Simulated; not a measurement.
# CH8GeSn: single points with varied inputs

How do the results and run time of CH8GeSn respond when the settings are drawn wide?

Method: the settings change from run to run; program: unnamed code, Gaussian basis.

## 1. The relaxed structure

An earlier PBE0-D4 in a triple-zeta def2 set relaxation fixed the geometry. Sn takes a core potential in def2 sets; no spin-orbit term is included.

SMILES `[CH3][SnH2][GeH3]`, 11 atoms, charge 0, spin multiplicity 1.

Atoms are counted from 1 here; the program's logs count them from 0.

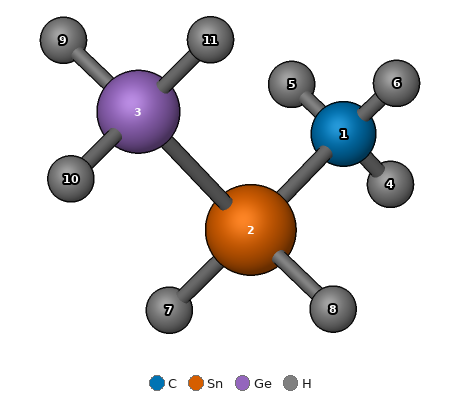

The structure; carbon blue, tin orange, germanium purple, hydrogen grey; atoms are numbered from 1 in the order of the file.

## 2. B2PLYP/STO-3G

This run has charge +1, multiplicity 2, atoms shaken by 0.15 Å, the search for lower states set to light.

The input, in.yaml:

```yaml
crystal:
  periodic: [false, false, false]
  atoms:
    - {symbol: C, position_ang: [-1.501427, 1.495920, -0.451192]}
    - {symbol: Sn, position_ang: [-0.181666, -0.503757, -0.845595]}
    - {symbol: Ge, position_ang: [1.488847, -0.716387, 0.809089]}
    - {symbol: H, position_ang: [-2.271517, 1.518264, -1.068390]}
    - {symbol: H, position_ang: [-1.894325, 1.068028, 0.549898]}
    - {symbol: H, position_ang: [-0.921082, 2.466008, -0.158306]}
    - {symbol: H, position_ang: [-1.719006, -1.477675, -0.859422]}
    - {symbol: H, position_ang: [0.212205, -0.273024, -2.501555]}
    - {symbol: H, position_ang: [0.905814, -1.015704, 2.387904]}
    - {symbol: H, position_ang: [2.379298, -2.184280, 0.888921]}
    - {symbol: H, position_ang: [2.853831, 0.195026, 1.096739]}
basis:
  gaussian: {orbitals: STO-3G}
total_charge: 1
magnetization: {spin_polarized: true, initial_magnetization: 1}
hamiltonian: {xc: {name: B2PLYP}}
scf: {lower_state_search: light}
```

Command:

```console
> dft run in.yaml --threads 4 --pin off --events-out ev --progress --plain --max-ram 10444MiB
```

Log:

```text
Functional definition: B2PLYP
  name "B2PLYP"
  cite "Grimme, J. Chem. Phys. 124, 034108 (2006) doi:10.1063/1.2148954"
  cite "Becke, Phys. Rev. A 38, 3098 (1988) doi:10.1103/PhysRevA.38.3098"
  cite "Lee, Yang & Parr, Phys. Rev. B 37, 785 (1988) doi:10.1103/PhysRevB.37.785"
  parameter a = 0.53
  parameter c = 0.27
  exchange = (1 - a)*b88_x + a*exact_x
  correlation = (1 - c)*lyp_c + c*(mp2_os + mp2_ss)
709 factors; integrals over basis functions are off by at most 4.9e-5 eV
mean field evaluation 1: about -219307.0941 eV, gradient 1.8e1 eV
mean field evaluation 2: about -219307.0397 eV, gradient 1.8e1 eV
mean field evaluation 4: about -219310.4764 eV, gradient 3.8e0 eV
mean field evaluation 8: about -219310.7734 eV, gradient 2.4e-1 eV
mean field evaluation 16: about -219310.7779 eV, gradient 1.2e-3 eV
mean field -219310.77787295 eV, -8059.5224326465 hartree, gradient 8.7e-6 eV, S^2 0.765541; 0 other end points of the search recorded, 0 dependent functions left out
28 core orbitals not correlated: weight in the atoms' cores, before any rotation towards them, 1.000 or more for the frozen orbitals, at most 0.000 for the correlated occupied ones
reference -219310.77801382 eV, -8059.5224378232 hartree; 20, 19 occupied and 10, 11 virtual orbitals, 709 factors
second order -4.94548392 eV of doubles, -0.00000000 eV of singles
Total energy: -219312.11329447 eV, -8059.5715084824 hartree
```

It took 0.65 s on 4 threads of AMD EPYC 9R45, shared host.

⟨S²⟩ 0.766.

## 3. B2PLYP/def2-TZVPP

Set apart from the defaults: multiplicity 3.

The input, in.yaml:

```yaml
crystal:
  periodic: [false, false, false]
  atoms:
    - {symbol: C, position_ang: [-1.356841, 1.340662, -0.388198]}
    - {symbol: Sn, position_ang: [-0.284713, -0.473703, -0.783752]}
    - {symbol: Ge, position_ang: [1.530798, -0.873299, 1.031793]}
    - {symbol: H, position_ang: [-2.112550, 1.498943, -1.157694]}
    - {symbol: H, position_ang: [-1.845907, 1.277862, 0.583771]}
    - {symbol: H, position_ang: [-0.668131, 2.185363, -0.386233]}
    - {symbol: H, position_ang: [-1.382637, -1.787532, -0.806883]}
    - {symbol: H, position_ang: [0.450046, -0.373123, -2.327186]}
    - {symbol: H, position_ang: [0.887774, -0.972479, 2.426768]}
    - {symbol: H, position_ang: [2.311977, -2.172461, 0.771635]}
    - {symbol: H, position_ang: [2.535384, 0.292668, 1.056577]}
basis:
  gaussian: {orbitals: def2-TZVPP}
magnetization: {spin_polarized: true, initial_magnetization: 2}
hamiltonian: {xc: {name: B2PLYP}}
output: {forces: true}
```

Launched as before.

Log:

```text
Functional definition: B2PLYP
  name "B2PLYP"
  cite "Grimme, J. Chem. Phys. 124, 034108 (2006) doi:10.1063/1.2148954"
  cite "Becke, Phys. Rev. A 38, 3098 (1988) doi:10.1103/PhysRevA.38.3098"
  cite "Lee, Yang & Parr, Phys. Rev. B 37, 785 (1988) doi:10.1103/PhysRevB.37.785"
  parameter a = 0.53
  parameter c = 0.27
  exchange = (1 - a)*b88_x + a*exact_x
  correlation = (1 - c)*lyp_c + c*(mp2_os + mp2_ss)
1570 factors; integrals over basis functions are off by at most 1.1e-3 eV
mean field evaluation 1: about -63480.9782 eV, gradient 3.5e1 eV
mean field evaluation 2: about -63481.0624 eV, gradient 3.5e1 eV
mean field evaluation 4: about -63486.8749 eV, gradient 7.9e0 eV
mean field evaluation 8: about -63487.2897 eV, gradient 1.0e0 eV
mean field evaluation 16: about -63487.3225 eV, gradient 6.9e-2 eV
mean field evaluation 32: about -63487.4126 eV, gradient 8.5e-5 eV
mean field evaluation 64: about -63487.4010 eV, gradient 9.7e-1 eV
mean field evaluation 96: about -63482.6227 eV, gradient 3.2e0 eV
mean field -63487.41255236 eV, -2333.1193779853 hartree, gradient 2.7e-6 eV, S^2 2.005832; 8 other end points of the search recorded, 0 dependent functions left out
14 core orbitals not correlated: weight in the atoms' cores, before any rotation towards them, 1.000 or more for the frozen orbitals, at most 0.000 for the correlated occupied ones
reference -63487.41276722 eV, -2333.1193858812 hartree; 21, 19 occupied and 206, 208 virtual orbitals, 1570 factors
second order -25.98666188 eV of doubles, -0.00000000 eV of singles
the calculation of the forces begins
Total energy: -63494.42916592 eV, -2333.3772337779 hartree
Atom 0 at    -1.356841     1.340662    -0.388198 Å, force    -0.076075     0.592921     0.460954 eV/Å
Atom 1 at    -0.284713    -0.473703    -0.783752 Å, force    -3.239460     0.177426    -3.735278 eV/Å
Atom 2 at     1.530798    -0.873299     1.031793 Å, force     3.774804    -0.513429     4.069207 eV/Å
Atom 3 at    -2.112550     1.498943    -1.157694 Å, force     0.131814    -0.181913    -0.011051 eV/Å
Atom 4 at    -1.845907     1.277862     0.583771 Å, force     0.047636     0.016287    -0.102279 eV/Å
Atom 5 at    -0.668131     2.185363    -0.386233 Å, force    -0.080054    -0.080516     0.002336 eV/Å
Atom 6 at    -1.382637    -1.787532    -0.806883 Å, force    -0.432068    -0.265773    -0.107889 eV/Å
Atom 7 at     0.450046    -0.373123    -2.327186 Å, force     0.048455     0.104067    -0.503726 eV/Å
Atom 8 at     0.887774    -0.972479     2.426768 Å, force    -0.251772    -0.056911     0.342880 eV/Å
Atom 9 at     2.311977    -2.172461     0.771635 Å, force    -0.180451    -0.125857    -0.334414 eV/Å
Atom 10 at     2.535384     0.292668     1.056577 Å, force     0.257170     0.333698    -0.080741 eV/Å
Dipole moment:    -0.068437     0.234217     0.135033 e Å
```

Wall time 28 s (4 threads of AMD EPYC 9R45, shared host); peak memory 1.3 GiB.

Largest force 5.574 eV/Å, dipole 1.34 D, ⟨S²⟩ 2.006.

## 4. SPW92/def2-mTZVPP

Options: a grid of angular degree 47, high accuracy.

in.yaml, as its differences from that of step 3:

```diff
@@ -15,5 +15,5 @@
 basis:
-  gaussian: {orbitals: def2-TZVPP}
-magnetization: {spin_polarized: true, initial_magnetization: 2}
-hamiltonian: {xc: {name: B2PLYP}}
+  gaussian: {orbitals: def2-mTZVPP, final_grid: {core_spheres: 20, valence_spheres: 16, degree: 47}}
+hamiltonian: {xc: {name: SPW92}}
+accuracy: high
 output: {forces: true}
```

Same command.

Log:

```text
Functional definition: SPW92
  name "SPW92"
  cite "Dirac, Proc. Camb. Phil. Soc. 26, 376 (1930) doi:10.1017/S0305004100016108"
  cite "Slater, Phys. Rev. 81, 385 (1951) doi:10.1103/PhysRev.81.385"
  cite "Perdew & Wang, Phys. Rev. B 45, 13244 (1992) doi:10.1103/PhysRevB.45.13244"
  exchange = slater_x
  correlation = pw_c
2890 factors; integrals over basis functions are off by at most 5.1e-8 eV
mean field evaluation 1: about -63400.7113 eV, gradient 6.7e1 eV
mean field evaluation 2: about -63383.1097 eV, gradient 9.4e1 eV
mean field evaluation 4: about -63409.9355 eV, gradient 4.9e0 eV
mean field evaluation 8: about -63410.0167 eV, gradient 5.2e-1 eV
mean field evaluation 16: about -63410.0171 eV, gradient 2.1e-5 eV
mean field -63410.01705424 eV, -2330.2751458902 hartree, gradient 6.4e-8 eV, S^2 0.000000; 0 other end points of the search recorded, 0 dependent functions left out
the calculation of the forces begins
reference -63410.01705945 eV, -2330.2751460814 hartree; 34, 34 occupied and 97, 97 virtual orbitals, 2890 factors
Total energy: -63410.01705945 eV, -2330.2751460814 hartree
Atom 0 at    -1.356841     1.340662    -0.388198 Å, force     0.197194    -0.315825    -0.055789 eV/Å
Atom 1 at    -0.284713    -0.473703    -0.783752 Å, force     0.135825     0.032886     0.194036 eV/Å
Atom 2 at     1.530798    -0.873299     1.031793 Å, force    -0.163936     0.052948    -0.148447 eV/Å
Atom 3 at    -2.112550     1.498943    -1.157694 Å, force    -0.223149     0.034506    -0.238576 eV/Å
Atom 4 at    -1.845907     1.277862     0.583771 Å, force    -0.139373    -0.023691     0.286670 eV/Å
Atom 5 at    -0.668131     2.185363    -0.386233 Å, force     0.207210     0.243504     0.000981 eV/Å
Atom 6 at    -1.382637    -1.787532    -0.806883 Å, force    -0.010333    -0.015305    -0.001410 eV/Å
Atom 7 at     0.450046    -0.373123    -2.327186 Å, force     0.007902    -0.001173    -0.016615 eV/Å
Atom 8 at     0.887774    -0.972479     2.426768 Å, force     0.004371    -0.000636    -0.012430 eV/Å
Atom 9 at     2.311977    -2.172461     0.771635 Å, force    -0.007838     0.003151    -0.006701 eV/Å
Atom 10 at     2.535384     0.292668     1.056577 Å, force    -0.007873    -0.010365    -0.001718 eV/Å
Dipole moment:    -0.086228     0.119436     0.007330 e Å
```

It took 2 s on 4 threads of AMD EPYC 9R45, shared host.

Largest force 0.376 eV/Å, dipole 0.71 D.

## 5. HSE06/STO-3G

Options: atoms shaken by 0.15 Å, finite nuclei, D4 dispersion, high accuracy.

The input, in.yaml:

```yaml
crystal:
  periodic: [false, false, false]
  atoms:
    - {symbol: C, position_ang: [-1.381878, 1.295980, -0.654236]}
    - {symbol: Sn, position_ang: [-0.499040, -0.381681, -0.924582]}
    - {symbol: Ge, position_ang: [1.654119, -0.946551, 1.013390]}
    - {symbol: H, position_ang: [-2.004072, 1.474350, -1.406052]}
    - {symbol: H, position_ang: [-1.916404, 1.315939, 0.634810]}
    - {symbol: H, position_ang: [-0.751139, 2.148189, -0.611851]}
    - {symbol: H, position_ang: [-1.282324, -2.065154, -0.793603]}
    - {symbol: H, position_ang: [0.308079, -0.302768, -2.294228]}
    - {symbol: H, position_ang: [1.014767, -1.256315, 2.319979]}
    - {symbol: H, position_ang: [2.292737, -2.161840, 0.814894]}
    - {symbol: H, position_ang: [2.335354, 0.198898, 1.041910]}
basis:
  gaussian: {orbitals: STO-3G, nuclear_model: gaussian}
hamiltonian: {xc: {name: HSE06}, dispersion: d4}
accuracy: high
output: {forces: true}
```

The command is unchanged.

Log:

```text
Functional definition: HSE06
  name "HSE06"
  cite "Heyd, Scuseria & Ernzerhof, J. Chem. Phys. 118, 8207 (2003) doi:10.1063/1.1564060"
  cite "Krukau, Vydrov, Izmaylov & Scuseria, J. Chem. Phys. 125, 224106 (2006) doi:10.1063/1.2404663"
  cite "Heyd & Scuseria, J. Chem. Phys. 120, 7274 (2004) doi:10.1063/1.1668634"
  cite "Ernzerhof & Perdew, J. Chem. Phys. 109, 3313 (1998) doi:10.1063/1.476928"
  cite "Perdew, Burke & Ernzerhof, Phys. Rev. Lett. 77, 3865 (1996) doi:10.1103/PhysRevLett.77.3865"
  parent pbe
  parameter a = 0.25
  parameter omega = 0.11/bohr
  # The whole range is PBE's own exchange, as in plane waves. The composition of these papers is wPBEh.
  exchange = pbe_x - a*pbe_x_sr(omega) + a*exact_x_sr(omega)
  correlation = pbe_c
1053 factors; integrals over basis functions are off by at most 6.5e-9 eV
95 factors; integrals over basis functions are off by at most 1.2e-9 eV
mean field evaluation 1: about -219327.2099 eV, gradient 2.5e1 eV
mean field evaluation 2: about -219328.2359 eV, gradient 1.5e1 eV
mean field evaluation 4: about -219329.0138 eV, gradient 8.9e-1 eV
mean field evaluation 8: about -219328.9183 eV, gradient 1.0e-2 eV
mean field evaluation 16: about -219328.9183 eV, gradient 1.3e-7 eV
mean field -219328.91834426 eV, -8060.1890826712 hartree, gradient 2.4e-8 eV, S^2 0.000000; 0 other end points of the search recorded, 0 dependent functions left out
the calculation of the forces begins
reference -219328.91834697 eV, -8060.1890827707 hartree; 48, 48 occupied and 10, 10 virtual orbitals, 1053 factors
Total energy: -219329.09339386 eV, -8060.1955156252 hartree
Atom 0 at    -1.381878     1.295980    -0.654236 Å, force    -0.287447     0.143920     9.848375 eV/Å
Atom 1 at    -0.499040    -0.381681    -0.924582 Å, force     3.345970    -6.004961     2.298268 eV/Å
Atom 2 at     1.654119    -0.946551     1.013390 Å, force    -3.595430    -0.524934    -0.470674 eV/Å
Atom 3 at    -2.004072     1.474350    -1.406052 Å, force    -4.506831     1.241293    -3.349870 eV/Å
Atom 4 at    -1.916404     1.315939     0.634810 Å, force     1.472984     0.143900    -5.898770 eV/Å
Atom 5 at    -0.751139     2.148189    -0.611851 Å, force     1.228770     0.943806     0.046938 eV/Å
Atom 6 at    -1.282324    -2.065154    -0.793603 Å, force     0.585191     2.717440    -0.358394 eV/Å
Atom 7 at     0.308079    -0.302768    -2.294228 Å, force     0.251290    -0.119923    -0.804703 eV/Å
Atom 8 at     1.014767    -1.256315     2.319979 Å, force     0.495706     0.667141    -1.109179 eV/Å
Atom 9 at     2.292737    -2.161840     0.814894 Å, force     0.223580     0.241325    -0.450433 eV/Å
Atom 10 at     2.335354     0.198898     1.041910 Å, force     0.786216     0.550994     0.248443 eV/Å
Dipole moment:    -0.224283     0.161126    -0.138874 e Å
```

It took 1.2 s on 4 threads of AMD EPYC 9R45, shared host.

Largest force 9.854 eV/Å, dipole 1.48 D.

## 6. revPBE0/def2-TZVPP

Options: coordinates scaled by 1.25, high accuracy.

The input, in.yaml:

```yaml
crystal:
  periodic: [false, false, false]
  atoms:
    - {symbol: C, position_ang: [-1.696052, 1.675828, -0.485248]}
    - {symbol: Sn, position_ang: [-0.355892, -0.592129, -0.979690]}
    - {symbol: Ge, position_ang: [1.913498, -1.091624, 1.289741]}
    - {symbol: H, position_ang: [-2.640687, 1.873678, -1.447118]}
    - {symbol: H, position_ang: [-2.307384, 1.597327, 0.729714]}
    - {symbol: H, position_ang: [-0.835164, 2.731704, -0.482791]}
    - {symbol: H, position_ang: [-1.728297, -2.234415, -1.008604]}
    - {symbol: H, position_ang: [0.562557, -0.466403, -2.908983]}
    - {symbol: H, position_ang: [1.109718, -1.215599, 3.033460]}
    - {symbol: H, position_ang: [2.889972, -2.715576, 0.964544]}
    - {symbol: H, position_ang: [3.169230, 0.365835, 1.320722]}
basis:
  gaussian: {orbitals: def2-TZVPP}
hamiltonian: {xc: {name: revPBE0}}
accuracy: high
output: {forces: true}
```

Launched as before.

Log:

```text
Functional definition: revPBE0
  name "revPBE0"
  cite "Zhang & Yang, Phys. Rev. Lett. 80, 890 (1998) doi:10.1103/PhysRevLett.80.890"
  cite "Adamo & Barone, J. Chem. Phys. 110, 6158 (1999) doi:10.1063/1.478522"
  cite "Perdew, Burke & Ernzerhof, Phys. Rev. Lett. 77, 3865 (1996) doi:10.1103/PhysRevLett.77.3865"
  parameter a = 0.25
  parameter kappa = 1.245
  parameter beta = 0.06672455060314922
  exchange = (1 - a)*pbe_x(kappa = kappa, mu = beta*pi^2/3) + a*exact_x
  correlation = pbe_c(beta = beta)
4278 factors; integrals over basis functions are off by at most 1.7e-7 eV
mean field evaluation 1: about -63501.7986 eV, gradient 4.3e1 eV
mean field evaluation 2: about -63487.9813 eV, gradient 7.0e1 eV
mean field evaluation 4: about -63506.6038 eV, gradient 5.0e0 eV
mean field evaluation 8: about -63506.7104 eV, gradient 3.5e-1 eV
mean field evaluation 16: about -63506.7108 eV, gradient 1.4e-4 eV
mean field -63506.71076824 eV, -2333.8285743382 hartree, gradient 3.0e-8 eV, S^2 0.000000; 0 other end points of the search recorded, 0 dependent functions left out
the calculation of the forces begins
reference -63506.71077370 eV, -2333.8285745387 hartree; 34, 34 occupied and 207, 207 virtual orbitals, 4278 factors
Total energy: -63506.71077370 eV, -2333.8285745387 hartree
Atom 0 at    -1.696052     1.675828    -0.485248 Å, force    -1.144183     1.947074     0.432728 eV/Å
Atom 1 at    -0.355892    -0.592129    -0.979690 Å, force    -0.584825     0.171501    -0.546412 eV/Å
Atom 2 at     1.913498    -1.091624     1.289741 Å, force     0.875716    -0.150507     0.913161 eV/Å
Atom 3 at    -2.640687     1.873678    -1.447118 Å, force     3.161579    -0.713247     3.171467 eV/Å
Atom 4 at    -2.307384     1.597327     0.729714 Å, force     2.064118     0.205810    -4.051555 eV/Å
Atom 5 at    -0.835164     2.731704    -0.482791 Å, force    -2.829814    -3.565098    -0.021053 eV/Å
Atom 6 at    -1.728297    -2.234415    -1.008604 Å, force     1.535827     1.841136     0.022763 eV/Å
Atom 7 at     0.562557    -0.466403    -2.908983 Å, force    -1.037108    -0.144532     2.156995 eV/Å
Atom 8 at     1.109718    -1.215599     3.033460 Å, force     1.191691     0.174935    -2.534780 eV/Å
Atom 9 at     2.889972    -2.715576     0.964544 Å, force    -1.414174     2.369845     0.487516 eV/Å
Atom 10 at     3.169230     0.365835     1.320722 Å, force    -1.818826    -2.136917    -0.030830 eV/Å
Dipole moment:    -0.115228     0.141909    -0.006557 e Å
```

Run time: 7.5 s. Hardware: 4 threads of AMD EPYC 9R45, shared host; peak memory 1.6 GiB.

Largest force 4.552 eV/Å, dipole 0.88 D.

## 7. revPBE0/def2-TZVPP

Options: charge +1, multiplicity 2, D4 dispersion, relativity set to none, the search for lower states set to full.

The input, in.yaml:

```yaml
crystal:
  periodic: [false, false, false]
  atoms:
    - {symbol: C, position_ang: [-1.356841, 1.340662, -0.388198]}
    - {symbol: Sn, position_ang: [-0.284713, -0.473703, -0.783752]}
    - {symbol: Ge, position_ang: [1.530798, -0.873299, 1.031793]}
    - {symbol: H, position_ang: [-2.112550, 1.498943, -1.157694]}
    - {symbol: H, position_ang: [-1.845907, 1.277862, 0.583771]}
    - {symbol: H, position_ang: [-0.668131, 2.185363, -0.386233]}
    - {symbol: H, position_ang: [-1.382637, -1.787532, -0.806883]}
    - {symbol: H, position_ang: [0.450046, -0.373123, -2.327186]}
    - {symbol: H, position_ang: [0.887774, -0.972479, 2.426768]}
    - {symbol: H, position_ang: [2.311977, -2.172461, 0.771635]}
    - {symbol: H, position_ang: [2.535384, 0.292668, 1.056577]}
basis:
  gaussian: {orbitals: def2-TZVPP}
total_charge: 1
magnetization: {spin_polarized: true, initial_magnetization: 1}
hamiltonian: {xc: {name: revPBE0}, dispersion: d4, pseudopotentials: {relativity: none}}
scf: {lower_state_search: full}
```

The command is unchanged.

Log:

```text
Functional definition: revPBE0
  name "revPBE0"
  cite "Zhang & Yang, Phys. Rev. Lett. 80, 890 (1998) doi:10.1103/PhysRevLett.80.890"
  cite "Adamo & Barone, J. Chem. Phys. 110, 6158 (1999) doi:10.1063/1.478522"
  cite "Perdew, Burke & Ernzerhof, Phys. Rev. Lett. 77, 3865 (1996) doi:10.1103/PhysRevLett.77.3865"
  parameter a = 0.25
  parameter kappa = 1.245
  parameter beta = 0.06672455060314922
  exchange = (1 - a)*pbe_x(kappa = kappa, mu = beta*pi^2/3) + a*exact_x
  correlation = pbe_c(beta = beta)
1514 factors; their error is unknown
mean field evaluation 1: about -63494.1264 eV, gradient 4.8e1 eV
mean field evaluation 2: about -63473.6454 eV, gradient 6.7e1 eV
mean field evaluation 4: about -63504.4499 eV, gradient 5.1e0 eV
mean field evaluation 8: about -63504.6112 eV, gradient 3.4e-1 eV
mean field evaluation 16: about -63504.9534 eV, gradient 4.8e-3 eV
mean field evaluation 32: about -63504.8637 eV, gradient 3.5e0 eV
mean field evaluation 64: about -63504.7861 eV, gradient 1.9e0 eV
mean field evaluation 96: about -63504.9534 eV, gradient 1.3e-4 eV
mean field evaluation 128: about -63504.9534 eV, gradient 9.5e-6 eV
mean field evaluation 160: about -63494.4524 eV, gradient 3.5e1 eV
mean field evaluation 192: about -63503.4987 eV, gradient 1.0e1 eV
mean field evaluation 224: about -63504.5994 eV, gradient 5.9e-1 eV
mean field -63504.95339718 eV, -2333.7639921431 hartree, gradient 2.8e-5 eV, S^2 0.754787; 12 other end points of the search recorded, 0 dependent functions left out
reference -63504.95344379 eV, -2333.7639938559 hartree; 34, 33 occupied and 207, 208 virtual orbitals, 1514 factors
Total energy: -63505.36013534 eV, -2333.7789394946 hartree
```

Wall time 17 s (4 threads of AMD EPYC 9R45, shared host); peak memory 1.2 GiB.

⟨S²⟩ 0.755.

## 8. r2SCAN0/ANO-RCC-VTZP

This run has unrestricted orbitals, the search for lower states set to light.

in.yaml, as its differences from that of step 7:

```diff
@@ -15,6 +15,5 @@
 basis:
-  gaussian: {orbitals: def2-TZVPP}
-total_charge: 1
-magnetization: {spin_polarized: true, initial_magnetization: 1}
-hamiltonian: {xc: {name: revPBE0}, dispersion: d4, pseudopotentials: {relativity: none}}
-scf: {lower_state_search: full}
+  gaussian: {orbitals: ANO-RCC-VTZP}
+magnetization: {spin_polarized: true, initial_magnetization: 0}
+hamiltonian: {xc: {name: r2SCAN0}}
+scf: {lower_state_search: light}
```

Launched as before.

Log:

```text
Functional definition: r2SCAN0
  name "r2SCAN0"
  cite "Bursch, Neugebauer, Ehlert & Grimme, J. Chem. Phys. 156, 134105 (2022) doi:10.1063/5.0086040"
  cite "Furness, Kaplan, Ning, Perdew & Sun, J. Phys. Chem. Lett. 11, 8208 (2020) doi:10.1021/acs.jpclett.0c02405"
  cite "Furness, Kaplan, Ning, Perdew & Sun, J. Phys. Chem. Lett. 11, 9248 (2020) doi:10.1021/acs.jpclett.0c03077"
  parent r2scan
  parameter a = 0.25
  parameter k0 = 0.174
  parameter k1 = 0.065
  parameter a1 = 4.9479
  exchange = (1 - a)*r2scan_x(k0 = k0, k1 = k1, a1 = a1) + a*exact_x
  correlation = r2scan_c
2027 factors; their error is unknown
mean field evaluation 1: about -226343.2048 eV, gradient 3.4e1 eV
mean field evaluation 2: about -226340.6722 eV, gradient 3.8e1 eV
mean field evaluation 4: about -226348.3720 eV, gradient 1.7e0 eV
mean field evaluation 8: about -226348.3859 eV, gradient 1.4e-1 eV
mean field evaluation 16: about -226348.7620 eV, gradient 1.4e-4 eV
mean field -226348.76197412 eV, -8318.1635778475 hartree, gradient 3.7e-5 eV, S^2 0.000000; 0 other end points of the search recorded, 0 dependent functions left out
reference -226348.76200345 eV, -8318.1635789253 hartree; 48, 48 occupied and 205, 205 virtual orbitals, 2027 factors
Total energy: -226348.76200345 eV, -8318.1635789253 hartree
Relativity: scalar
```

Wall time 9 s (4 threads of AMD EPYC 9R45, shared host); peak memory 1.7 GiB.

⟨S²⟩ 0.000.

(Continued in part 2 of 2.)
